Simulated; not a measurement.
# LiC: band edges against volume, part 2 of 4

Aim: follow the gap, extrema and masses of LiC with volume.

DFT PBEsol, scalar-relativistic, plane waves, PAW.

So far, gap on the ground-state mesh (eV): step 2 (the cell as tabulated) 3.24.

### 4. Bands over the whole zone, V/V0 1.06

Transport needs the bands over the whole zone. They are solved at fixed density on 12×12×12 points, with empty bands.

input.yaml

```yaml
crystal:
  lattice:
    - [-1.8758839939, 2.4529137421, 2.7609911288]
    - [1.8758839939, -2.4529137421, 2.7609911288]
    - [1.8758839939, 2.4529137421, -2.7609911288]
  atoms:
    - { symbol: Li, position: [0.7375890433, 0.2375890433, 0.5] }
    - { symbol: Li, position: [0.2624109567, 0.7624109567, 0.5] }
    - { symbol: C, position: [0.1284674941, 0.0, 0.1284674941] }
    - { symbol: C, position: [0.8715325059, 0.0, 0.8715325059] }
kpoints:
  mp_grid: { grid: [8, 8, 8] }
  band_path:
    path:
      - [[0.0, 0.0, 0.0], [0.5, 0.5, -0.5], [0.36540429, 0.63459571, -0.36540429]]
      - [[-0.36540429, 0.36540429, 0.36540429], [0.0, 0.0, 0.0], [0.44732156, -0.44732156, 0.44732156]]
      - [[0.55267844, 0.44732156, -0.44732156], [0.5, 0.5, -0.5]]
      - [[0.0, 0.0, 0.0], [0.0, 0.5, 0.0], [0.25, 0.25, 0.25], [0.5, 0.0, 0.0], [0.0, 0.0, 0.0], [0.0, 0.0, 0.5], [0.25, 0.25, 0.25]]
    npoints: 8
hamiltonian:
  xc: pbesol
scf:
  occupations: { method: gaussian, width: 0.01 }
  n_extra_bands: 10
output:
  eigenvalues: true
  boltztrap: { nscf_kmesh: [12, 12, 12] }
checkpoint:
  read: start.run
  write: ck
  compress: false
  write_wavefunctions: false
  write_every: 100000
```

The run is started by

```console
dft run input.yaml --threads 4 --pin off --max-ram 8192MiB --backend cpu --events-out ev --progress --plain --runs-dir out
```

Numbers of over 12 decimals in the logs are rounded to 6 here.

The program printed:

```text
Warning: checkpoint.read: basis.xc_grid differs: saved 2, current 1 (points along each axis for each point of the dense box; where the key is left out runs that use forces, runs that use the stress, dielectric runs by a finite field, finite-displacement phonons, runs of phonons.displacement_patterns under a GGA or a meta-GGA, phonons by method: dfpt, dielectric runs by the response, runs on support functions, runs on [...]
[...]
Crystal: 4 atoms, lattice volume = 50.817 Å³
Basis set: ecut = 420 eV, 999 PW (Γ)
Bands: 17, of which v1, the nominal top of the filled ones, is band 7 counted from 1 (6 counted from 0)
Symmetry: 8 space group operations
[...]
k-points: 95 of 512
[...]
SCF iter   2: F=-899.051179 eV  HF=-899.051179 eV  |F-HF|=1.88e-10  |Δ(HF+E_count)|=   1.45e-8  Δρ=6.54e-7  dr2=1.02e-10  ethr=4.45e-12  ⟨swp⟩=4.5  Hψ=4119  notcnv=0
SCF 1 converged in 2 iterations: F = -899.051179 eV  dr2 = 1.02e-10
[...]
NSCF: frozen V_eff on 92 k-points
[...]
SCF converged after 2 iterations
Free energy (F): -899.051179 eV
[...]
Internal energy: -899.051179 eV  (E = F + TS)
E sigma→0 (E₀):  -899.051179 eV
Fermi energy:    2.279681 eV
[...]
--- Band table (eV; the first three rows and the last of 95) ---
  k-point 0: bands = [... 3 lower, -1.6364, -1.1954, 0.1709, 0.2526, 3.9686, 6.9336, 7.6907, 9.9190, ... 6 higher]
  k-point 1: bands = [... 3 lower, -2.0299, -0.8109, -0.0057, 0.0997, 4.2699, 6.4319, 7.9502, 9.7380, ... 6 higher]
  k-point 2: bands = [... 3 lower, -2.4323, -0.7815, -0.3664, 0.1171, 4.9643, 5.2845, 8.6436, 9.9872, ... 6 higher]
  k-point 94: bands = [... 3 lower, -3.1787, -1.4325, -0.5398, -0.2223, 7.3485, 8.0396, 8.0990, 9.4054, ... 6 higher]
```

Wall time 2.4 s (4 threads of Arm Neoverse V2, shared host); peak memory 0.34 GiB.

Numbers from this step:

| Property | Result |
| --- | --- |
| free energy | -899.0512 eV |

The electronic bands at the labelled points (eV, zero at the Fermi level of the run; v1 is the highest filled band, c1 the lowest empty one):

```tsv
point	v4	v3	v2	v1	c1	c2	c3	c4
Γ	-3.92	-3.48	-2.11	-2.03	1.69	4.65	5.41	7.64
X	-5.46	-3.71	-2.82	-2.50	5.07	5.76	5.82	7.13
F2	-5.09	-3.56	-3.49	-2.35	4.34	4.98	4.99	8.42
jump to Σ0	-5.09	-3.56	-3.49	-2.35	4.34	4.98	4.99	8.42
Γ	-3.92	-3.48	-2.11	-2.03	1.69	4.65	5.41	7.64
Y0	-5.48	-3.69	-2.79	-2.42	5.06	5.64	5.69	7.02
jump to U0	-5.48	-3.69	-2.79	-2.42	5.06	5.64	5.69	7.02
X	-5.46	-3.71	-2.82	-2.50	5.07	5.76	5.82	7.13
jump to Γ	-3.92	-3.48	-2.11	-2.03	1.69	4.65	5.41	7.64
R	-4.39	-4.29	-2.53	-2.51	1.90	5.48	6.09	6.69
W	-4.91	-3.72	-3.35	-1.69	2.34	4.03	7.44	8.49
S	-5.62	-2.66	-2.35	-2.11	3.61	4.27	6.33	6.47
Γ	-3.92	-3.48	-2.11	-2.03	1.69	4.65	5.41	7.64
T	-5.00	-3.56	-3.06	-1.86	1.73	3.67	8.16	8.24
W	-4.91	-3.72	-3.35	-1.69	2.34	4.03	7.44	8.49
```

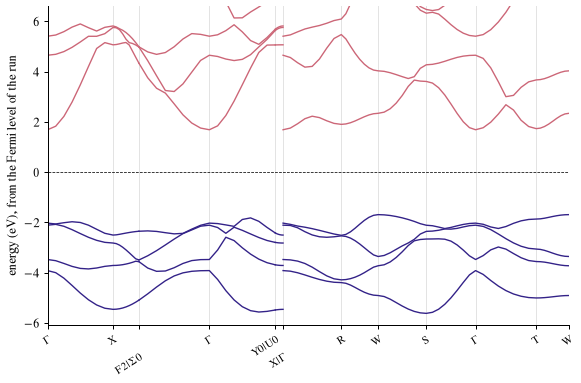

Electronic bands along the path; lines of filled and empty bands in two colours.

On this path the gap is indirect, 3.38 eV, with the valence top at W and the conduction bottom at Γ. The least direct gap is 3.60 eV.

### 5. Effective masses, V/V0 1.06

Central differences along 13 directions give the curvature at each extremum. Two step lengths are used, which the caption names.

input.yaml, the sections that differ from step 4:

```yaml
kpoints:
  mp_grid: { grid: [8, 8, 8] }
output:
  eigenvalues: true
  eigenstates:
    kpoints:
      - [0.0, 0.0, 0.0]
      - [-0.00238845, 0.00238845, 0.00238845]
      - [0.003123147, -0.003123147, 0.003123147]
      - [0.003515403, 0.003515403, -0.003515403]
      - [0.000519509, -0.000519509, 0.003897287]
      - [-0.003897287, 0.003897287, -0.000519509]
      - [0.000796876, 0.004174654, -0.000796876]
      - [-0.004174654, -0.000796876, 0.004174654]
      [... 257 more points cut here ...]
# crystal, hamiltonian, scf, checkpoint: as in step 4
```

The program printed:

```text
[...]
Crystal: 4 atoms, lattice volume = 50.817 Å³
Basis set: ecut = 420 eV, 999 PW (Γ)
Bands: 17, of which v1, the nominal top of the filled ones, is band 7 counted from 1 (6 counted from 0)
Symmetry: 8 space group operations
[...]
k-points: 95 of 512
[...]
SCF iter   2: F=-899.051179 eV  HF=-899.051179 eV  |F-HF|=1.88e-10  |Δ(HF+E_count)|=   1.45e-8  Δρ=6.54e-7  dr2=1.02e-10  ethr=4.45e-12  ⟨swp⟩=4.5  Hψ=4119  notcnv=0
SCF 1 converged in 2 iterations: F = -899.051179 eV  dr2 = 1.02e-10
[...]
SCF converged after 2 iterations
Free energy (F): -899.051179 eV
[...]
Internal energy: -899.051179 eV  (E = F + TS)
E sigma→0 (E₀):  -899.051179 eV
Fermi energy:    2.279681 eV
[...]
--- Band table (eV; the first three rows and the last of 95) ---
  k-point 0: bands = [... 3 lower, -1.6364, -1.1954, 0.1709, 0.2526, 3.9686, 6.9336, 7.6907, 9.9190, ... 6 higher]
  k-point 1: bands = [... 3 lower, -2.0299, -0.8109, -0.0057, 0.0997, 4.2699, 6.4319, 7.9502, 9.7380, ... 6 higher]
  k-point 2: bands = [... 3 lower, -2.4323, -0.7815, -0.3664, 0.1171, 4.9643, 5.2845, 8.6436, 9.9872, ... 6 higher]
  k-point 94: bands = [... 3 lower, -3.1787, -1.4325, -0.5398, -0.2223, 7.3485, 8.0396, 8.0990, 9.4054, ... 6 higher]
```

Run time: 2.2 s. Hardware: 4 threads; peak memory 0.35 GiB.

This step gave:

| Quantity | Value |
| --- | --- |
| gap | 3.378 eV |
| least direct gap at the extrema | 3.598 eV |

Principal masses from central differences at 0.008 and 0.03 1/Å; none where several bands meet, where no mass tensor could be fitted or where the gap at the point is too small for a parabola. Band extrema:

```tsv
band	point	k1	k2	k3	valleys in the zone	degeneracy	E - E_VBM (eV)	direct gap there (eV)	m1 (m_e)	m2 (m_e)	m3 (m_e)	DOS mass of one valley (m_e)	conductivity mass (m_e)	non-parabolicity (1/eV)
conduction	Γ	0	0	0	1	1	3.378	3.716	0.491	0.534	1.3	0.699	0.642	-
conduction	T	0	0	-0.5	2	1	3.422	3.598	0.641	0.886	0.904	0.801	0.79	-
conduction	R	0	-0.5	0	2	1	3.592	4.417	0.476	1.43	1.71	1.05	0.887	-
valence	W	0.25	0.25	0.25	2	1	0	4.032	0.886	3.9	5.25	2.63	1.9	-
valence	(0.16,-0.16,0.37)	0.1641	-0.1641	0.3696	4	1	-0.0638	4.826	0.89	3.99	5.35	2.67	1.92	-
```

Cartesian directions of the cell. Directional masses, by row:

```tsv
band	point	branch from the edge	offset from the edge (eV)	m along 100 (m_e)	m along 010 (m_e)	m along 001 (m_e)	m along 110 (m_e)	m along 101 (m_e)	m along 011 (m_e)	m along 111 (m_e)
conduction	Γ	1	0	1.3	0.491	0.535	0.715	0.756	0.511	0.641
conduction	T	1	0	0.658	0.849	0.902	0.827	0.765	0.877	0.85
conduction	R	1	0	0.728	1.43	0.763	0.965	1.71	0.997	1.6
valence	W	1	0	5.4	0.881	3.85	1.51	4.36	1.45	1.91
valence	(0.16,-0.16,0.37)	1	0	3.98	0.892	5.61	1.57	4.4	1.51	2.02
```

At V/V0 = 1.06 the gap is 3.38 eV, from W to Γ.

### 6. Another volume, V/V0 1.03

The next volume of the series.

The cell differs from the one that the last finished run ended in (a 4.142 → 4.109 Å, b 4.142 → 4.109 Å, c 4.142 → 4.109 Å, α 126.1 → 126.7°, β 107.4 → 107.2°, γ 96.4 → 96.2°).

input.yaml

```yaml
crystal:
  lattice:
    - [-1.8440803838, 2.4395183872, 2.74410472]
    - [1.8440803838, -2.4395183872, 2.74410472]
    - [1.8440803838, 2.4395183872, -2.74410472]
  atoms:
    - { symbol: Li, position: [0.738279327, 0.238279327, 0.5] }
    - { symbol: Li, position: [0.261720673, 0.761720673, 0.5] }
    - { symbol: C, position: [0.1302225064, 0.0, 0.1302225064] }
    - { symbol: C, position: [0.8697774936, 0.0, 0.8697774936] }
kpoints:
  mp_grid: { grid: [8, 8, 8] }
hamiltonian:
  xc: pbesol
scf:
  occupations: { method: gaussian, width: 0.02 }
output:
  forces: true
  stress: true
  eigenvalues: true
relax:
  adjacent_minimum: "off"
  f_tol: 0.001
  max_steps: 60
  cell: { stress_tol: 0.02, fix: [volume] }
```

The program printed:

```text
[...]
Crystal: 4 atoms, lattice volume = 49.379 Å³
Basis set: ecut = 420 eV, 939 PW (Γ), exchange–correlation on 60×60×60 points (8 copies of the dense FFT grid, shifted against one another)
Bands: 11, of which v1, the nominal top of the filled ones, is band 7 counted from 1 (6 counted from 0)
Symmetry: 8 space group operations
[...]
k-points: 95 of 512
[...]
--- Relaxed structure (5 steps of the walk, 5 accepted, 1 SCFs on fresh bases) ---
[...]
cell:  # Å, volume = 49.3793 Å³
    - [-1.851224, 2.440178, 2.732776]
    - [1.851224, -2.440178, 2.732776]
    - [1.851224, 2.440178, -2.732776]
  atoms:
    - { symbol: Li, position: [0.737961, 0.237961, 0.5] }
    - { symbol: Li, position: [0.262039, 0.762039, 0.500000] }
    - { symbol: C, position: [0.129048, 0, 0.129048] }
    - { symbol: C, position: [0.870952, 0, 0.870952] }
[key lines of the parts left out:]
SCF converged after 5 iterations
Free energy (F): -899.080850 eV
Fermi energy:    2.405634 eV
P = ⅓ Tr σ = -2.8993 GPa (-28.993 kbar)
```

Elapsed: 4.5 s, on 4 threads; peak memory 0.37 GiB.

Relaxation path:

```tsv
step	energy less that of the first step (eV)	largest force component (eV/Å)	pressure (GPa)	volume (Å³)
1	0.0000	0.8317	-3.94	49.38
2	-0.0049	0.1303	-3.08	49.38
3	-0.0050	0.0063	-2.90	49.38
4	-0.0050	0.0022	-2.90	49.38
5	-0.0050	0.0002	-2.90	49.38
6*	-0.0050	0.0002	-2.90	49.38
```

Relaxation steps marked * repeat the geometry before them on a plane-wave basis chosen anew for their cell, so energy and pressure can jump there.

The run keeps the 8 symmetry operations that it works with, so distortions that break them were not tested.

```tsv
conventional cell, symmetrised	before	after	change
a (Å)	3.688	3.702	+0.4 %
b (Å)	4.879	4.880	+0.0 %
c (Å)	5.488	5.466	-0.4 %
volume (Å³/atom)	12.34	12.34	-0.0 %
```

Final coordinates:

```xyz
4
Lattice="-1.8512 2.4402 2.7328 1.8512 -2.4402 2.7328 1.8512 2.4402 -2.7328" Properties=species:S:1:pos:R:3 pbc="T T T"
Li    0.0000    2.4402    1.3006
Li    1.8512    0.0000    1.4322
C     0.0000    0.6298    0.0000
C     0.0000    4.2506    0.0000
```

The relaxation ends with a largest force component of 2.2e-4 eV/Å.

### 7. Bands over the whole zone, V/V0 1.03

input.yaml

```yaml
crystal:
  lattice:
    - [-1.8512244533, 2.4401778693, 2.7327761724]
    - [1.8512244533, -2.4401778693, 2.7327761724]
    - [1.8512244533, 2.4401778693, -2.7327761724]
  atoms:
    - { symbol: Li, position: [0.7379606068, 0.2379606068, 0.5] }
    - { symbol: Li, position: [0.2620393932, 0.7620393932, 0.5] }
    - { symbol: C, position: [0.1290480241, 0.0, 0.1290480241] }
    - { symbol: C, position: [0.8709519759, 0.0, 0.8709519759] }
kpoints:
  mp_grid: { grid: [8, 8, 8] }
  band_path:
    path:
      - [[0.0, 0.0, 0.0], [0.5, 0.5, -0.5], [0.36472288, 0.63527712, -0.36472288]]
      - [[-0.36472288, 0.36472288, 0.36472288], [0.0, 0.0, 0.0], [0.449331, -0.449331, 0.449331]]
      - [[0.550669, 0.449331, -0.449331], [0.5, 0.5, -0.5]]
      - [[0.0, 0.0, 0.0], [0.0, 0.5, 0.0], [0.25, 0.25, 0.25], [0.5, 0.0, 0.0], [0.0, 0.0, 0.0], [0.0, 0.0, 0.5], [0.25, 0.25, 0.25]]
    npoints: 8
hamiltonian:
  xc: pbesol
scf:
  occupations: { method: gaussian, width: 0.01 }
  n_extra_bands: 10
output:
  eigenvalues: true
  boltztrap: { nscf_kmesh: [12, 12, 12] }
checkpoint:
  read: start.run
  write: ck
  compress: false
  write_wavefunctions: false
  write_every: 100000
```

The program printed:

```text
[...]
Crystal: 4 atoms, lattice volume = 49.379 Å³
Basis set: ecut = 420 eV, 939 PW (Γ)
Bands: 17, of which v1, the nominal top of the filled ones, is band 7 counted from 1 (6 counted from 0)
Symmetry: 8 space group operations
[...]
k-points: 95 of 512
[...]
--- Band table (eV; the first three rows and the last of 95) ---
  k-point 0: bands = [... 3 lower, -1.4665, -1.0770, 0.3297, 0.4228, 4.0660, 7.1175, 8.0363, 10.1826, ... 6 higher]
  k-point 1: bands = [... 3 lower, -1.8852, -0.6668, 0.1433, 0.2574, 4.3800, 6.6054, 8.2974, 9.9881, ... 6 higher]
  k-point 2: bands = [... 3 lower, -2.2954, -0.6482, -0.2334, 0.2667, 5.1015, 5.4405, 8.9626, 10.2589, ... 6 higher]
  k-point 94: bands = [... 3 lower, -3.0978, -1.3266, -0.3951, -0.0903, 7.5998, 8.2657, 8.3123, 9.7309, ... 6 higher]
[key lines of the parts left out:]
SCF converged after 2 iterations
Free energy (F): -899.080882 eV
Fermi energy:    2.405643 eV
```

Elapsed: 2.5 s, on 4 threads; peak memory 0.34 GiB.

The electronic bands at the labelled points (eV, zero at the Fermi level of the run; v1 is the highest filled band, c1 the lowest empty one):

```tsv
point	v4	v3	v2	v1	c1	c2	c3	c4
Γ	-3.87	-3.48	-2.08	-1.98	1.66	4.71	5.63	7.78
X	-5.50	-3.73	-2.80	-2.50	5.19	5.86	5.91	7.33
F2	-5.11	-3.59	-3.51	-2.33	4.37	5.05	5.09	8.70
jump to Σ0	-5.11	-3.59	-3.51	-2.33	4.37	5.05	5.09	8.70
Γ	-3.87	-3.48	-2.08	-1.98	1.66	4.71	5.63	7.78
Y0	-5.53	-3.71	-2.78	-2.42	5.19	5.75	5.79	7.24
jump to U0	-5.53	-3.71	-2.78	-2.42	5.19	5.75	5.79	7.24
X	-5.50	-3.73	-2.80	-2.50	5.19	5.86	5.91	7.33
jump to Γ	-3.87	-3.48	-2.08	-1.98	1.66	4.71	5.63	7.78
R	-4.37	-4.33	-2.53	-2.49	1.87	5.55	6.24	6.85
W	-4.89	-3.76	-3.38	-1.66	2.37	4.09	7.62	8.69
S	-5.65	-2.63	-2.32	-2.10	3.69	4.35	6.49	6.65
Γ	-3.87	-3.48	-2.08	-1.98	1.66	4.71	5.63	7.78
T	-5.00	-3.58	-3.07	-1.85	1.75	3.73	8.28	8.43
W	-4.89	-3.76	-3.38	-1.66	2.37	4.09	7.62	8.69
```

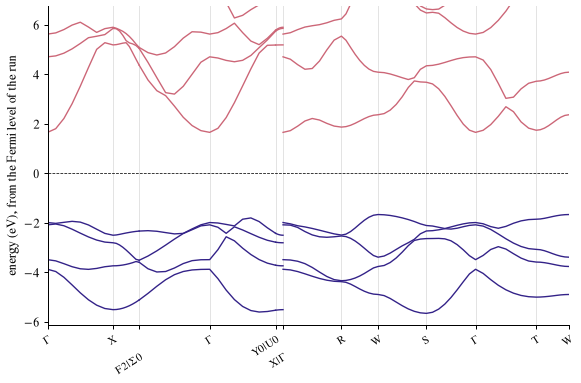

Electronic bands along the path; lines of filled and empty bands in two colours.

On this path the gap is indirect, 3.32 eV, with the valence top at W and the conduction bottom at Γ. The least direct gap is 3.59 eV.

### 8. Curvature at the band edges, V/V0 1.03

input.yaml, the sections that differ from step 7:

```yaml
kpoints:
  mp_grid: { grid: [8, 8, 8] }
output:
  eigenvalues: true
  eigenstates:
    kpoints:
      - [0.0, 0.0, 0.0]
      - [-0.002357052, 0.002357052, 0.002357052]
      - [0.003106931, -0.003106931, 0.003106931]
      - [0.003479479, 0.003479479, -0.003479479]
      - [0.000530244, -0.000530244, 0.00386362]
      - [-0.00386362, 0.00386362, -0.000530244]
      - [0.000793675, 0.004127051, -0.000793675]
      - [-0.004127051, -0.000793675, 0.004127051]
      [... 257 more points cut here ...]
# crystal, hamiltonian, scf, checkpoint: as in step 7
```

The program printed:

```text
[...]
Crystal: 4 atoms, lattice volume = 49.379 Å³
Basis set: ecut = 420 eV, 939 PW (Γ)
Bands: 17, of which v1, the nominal top of the filled ones, is band 7 counted from 1 (6 counted from 0)
Symmetry: 8 space group operations
[...]
k-points: 95 of 512
[...]
--- Band table (eV; the first three rows and the last of 95) ---
  k-point 0: bands = [... 3 lower, -1.4665, -1.0770, 0.3297, 0.4228, 4.0660, 7.1175, 8.0363, 10.1826, ... 6 higher]
  k-point 1: bands = [... 3 lower, -1.8852, -0.6668, 0.1433, 0.2574, 4.3800, 6.6054, 8.2974, 9.9881, ... 6 higher]
  k-point 2: bands = [... 3 lower, -2.2954, -0.6482, -0.2334, 0.2667, 5.1015, 5.4405, 8.9626, 10.2589, ... 6 higher]
  k-point 94: bands = [... 3 lower, -3.0978, -1.3266, -0.3951, -0.0903, 7.5998, 8.2657, 8.3123, 9.7309, ... 6 higher]
[key lines of the parts left out:]
SCF converged after 2 iterations
Free energy (F): -899.080882 eV
Fermi energy:    2.405643 eV
```

Wall time 2.1 s (4 threads); peak memory 0.35 GiB.

Principal masses from central differences at 0.008 and 0.03 1/Å; none where several bands meet, where no mass tensor could be fitted or where the gap at the point is too small for a parabola. Band extrema:

```tsv
band	point	k1	k2	k3	valleys in the zone	degeneracy	E - E_VBM (eV)	direct gap there (eV)	m1 (m_e)	m2 (m_e)	m3 (m_e)	DOS mass of one valley (m_e)	conductivity mass (m_e)	non-parabolicity (1/eV)
conduction	Γ	0	0	0	1	1	3.321	3.643	0.476	0.517	1.31	0.686	0.626	-
conduction	T	0	0	-0.5	2	1	3.406	3.595	0.633	0.894	0.901	0.799	0.788	-
conduction	R	0	-0.5	0	2	1	3.534	4.364	0.468	1.28	1.67	1	0.853	-
valence	W	0.25	0.25	0.25	2	1	0	4.032	0.865	3.64	4.71	2.46	1.83	-
valence	(0.16,-0.16,0.37)	0.1642	-0.1642	0.3679	4	1	-0.0631	4.867	0.887	3.89	4.92	2.57	1.89	-
```

At V/V0 = 1.03 the gap is 3.32 eV, from W to Γ, against 3.38 eV (W to Γ) at 1.06.

### 9. Another volume, V/V0 0.97

The next volume of the series.

The cell differs from the one that the last finished run ended in (a 4.105 → 4.027 Å, b 4.105 → 4.027 Å, c 4.105 → 4.027 Å, α 126.4 → 126.7°, γ 96.5 → 96.2°).

input.yaml

```yaml
crystal:
  lattice:
    - [-1.8075542944, 2.3911983317, 2.6897516587]
    - [1.8075542944, -2.3911983317, 2.6897516587]
    - [1.8075542944, 2.3911983317, -2.6897516587]
  atoms:
    - { symbol: Li, position: [0.738279327, 0.238279327, 0.5] }
    - { symbol: Li, position: [0.261720673, 0.761720673, 0.5] }
    - { symbol: C, position: [0.1302225064, 0.0, 0.1302225064] }
    - { symbol: C, position: [0.8697774936, 0.0, 0.8697774936] }
kpoints:
  mp_grid: { grid: [8, 8, 8] }
hamiltonian:
  xc: pbesol
scf:
  occupations: { method: gaussian, width: 0.02 }
output:
  forces: true
  stress: true
  eigenvalues: true
  write_density: true
  write_potential: true
  elf: true
  volumetric_format: npy
relax:
  adjacent_minimum: "off"
  f_tol: 0.001
  max_steps: 60
  cell: { stress_tol: 0.02, fix: [volume] }
```

The program printed:

```text
[...]
Crystal: 4 atoms, lattice volume = 46.503 Å³
Basis set: ecut = 420 eV, 897 PW (Γ), exchange–correlation on 54×54×54 points (8 copies of the dense FFT grid, shifted against one another)
Bands: 11, of which v1, the nominal top of the filled ones, is band 7 counted from 1 (6 counted from 0)
Symmetry: 8 space group operations
[...]
k-points: 95 of 512
[...]
--- Relaxed structure (5 steps of the walk, 5 accepted, 1 SCFs on fresh bases) ---
[...]
cell:  # Å, volume = 46.5028 Å³
    - [-1.802979, 2.411991, 2.673330]
    - [1.802979, -2.411991, 2.673330]
    - [1.802979, 2.411991, -2.673330]
  atoms:
    - { symbol: Li, position: [0.738474, 0.238474, 0.5] }
    - { symbol: Li, position: [0.261526, 0.761526, 0.5] }
    - { symbol: C, position: [0.130350, 0, 0.130350] }
    - { symbol: C, position: [0.869650, 0, 0.869650] }
[key lines of the parts left out:]
SCF converged after 9 iterations
Free energy (F): -899.115394 eV
Fermi energy:    2.682911 eV
P = ⅓ Tr σ = -0.8418 GPa (-8.418 kbar)
```

The job ended after 4.8 s (4 threads; peak memory 0.36 GiB).

Relaxation path:

```tsv
step	energy less that of the first step (eV)	largest force component (eV/Å)	pressure (GPa)	volume (Å³)
1	0.0000	0.9144	0.55	46.50
2	-0.0070	0.1294	-0.64	46.50
3	-0.0073	0.0114	-0.84	46.50
4	-0.0073	0.0035	-0.84	46.50
5	-0.0073	0.0000	-0.84	46.50
6*	-0.0073	0.0009	-0.84	46.50
```

Relaxation steps marked * repeat the geometry before them on a plane-wave basis chosen anew for their cell, so energy and pressure can jump there.

Forces are held to the 8 operations that the run works with; a distortion that breaks them can't arise in this run.

```tsv
conventional cell, symmetrised	before	after	change
a (Å)	3.615	3.606	-0.3 %
b (Å)	4.782	4.824	+0.9 %
c (Å)	5.380	5.347	-0.6 %
volume (Å³/atom)	11.63	11.63	-0.0 %
```

The relaxed structure:

```cif
data_structure
_symmetry_space_group_name_H-M 'P 1'
_symmetry_Int_Tables_number 1
_cell_length_a 4.0268
_cell_length_b 4.0268
_cell_length_c 4.0268
_cell_angle_alpha 126.802
_cell_angle_beta 106.406
_cell_angle_gamma 96.806
_cell_volume 46.50
loop_
_atom_site_label
_atom_site_type_symbol
_atom_site_fract_x
_atom_site_fract_y
_atom_site_fract_z
_atom_site_occupancy
Li1 Li 0.73847 0.23847 0.50000 1
Li2 Li 0.26153 0.76153 0.50000 1
C3 C 0.13035 0.00000 0.13035 1
C4 C 0.86965 0.00000 0.86965 1
```

The relaxation ends with a largest force component of 8.7e-4 eV/Å.

(Part 2 of 4 ends here.)

[Launcher and loader lines and one remark on files are left out of these logs.]

[Logs are printed without paths, hosts, clocks, repeated set-up lines and the standing remarks that a program may print on its own settings, such as how far it seeks lower states.]

[Hosts, paths, dates, database ids (printed as entryN), source tags and the programs' standing remarks are cut or masked in the printed files.]
